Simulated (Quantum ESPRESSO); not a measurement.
# ErCo₂: crystal structure

ErCo₂ in the cubic space group Fd3̄m, with a = 6.924 Å. Cell and atoms were relaxed with PBEsol with D3(BJ) dispersion in Quantum ESPRESSO.

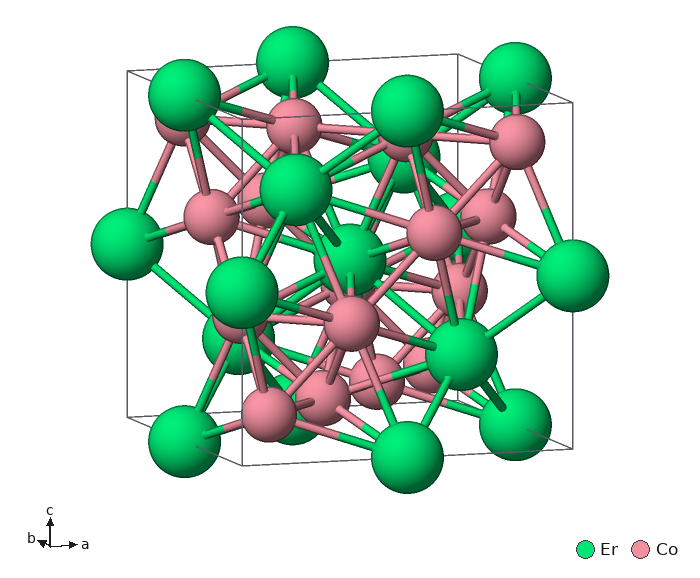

Thin lines mark the conventional cell.

Each Er has four Er neighbours, 3.00 Å away, at the corners of a regular tetrahedron. Around each Co lie six Er and six Co, at the corners of a distorted icosahedron, six at 2.45 Å and six at 2.87 Å.

With 8 formula units in a cell of 332.0 Å³ the density is 11.41 g/cm³.

The run (Quantum ESPRESSO's pw.x, cell relaxation, PBEsol+D3(BJ), spin-polarised, ErCo2, 6 atoms, k-mesh 6×6×6, cutoff 1306.1 eV) took 11 min on 4 MPI ranks of Arm Neoverse V1, shared host.

[This study's Quantum ESPRESSO runs used version 7.5.]
